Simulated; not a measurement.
# Which axis? Three views of Cs₃CdBr₅

Cs₃CdBr₅ in the tetragonal space group I4/mcm, a = 9.870 Å and c = 16.184 Å. The picture shows the structure after relaxing cell and atoms with PBE.

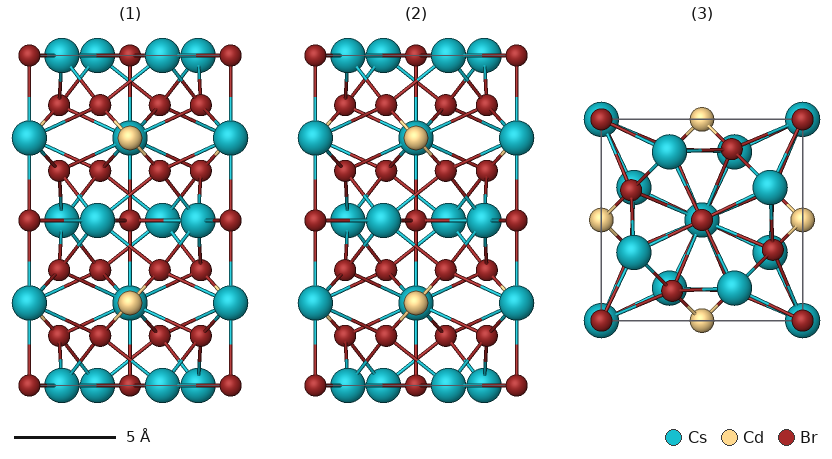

**Which panel looks down c?** Panel (3). Down c the outline of a tetragonal cell is a square, 9.87 Å on a side. The other two show rectangles of 9.87 by 16.18 Å.

Atoms that lie behind one another merge in such a view: the 61 balls drawn show at 43 places down a, 43 places down b and 25 places down c.

The structure is taken as given: this run doesn't tell whether it is the form that the compound takes at room conditions.

Measured cost: 82 s on 4 threads of Arm Neoverse V2, shared host (cell relaxation, PBE, Cs3CdBr5, 18 atoms, k-mesh 4×4×4, cutoff 420 eV).
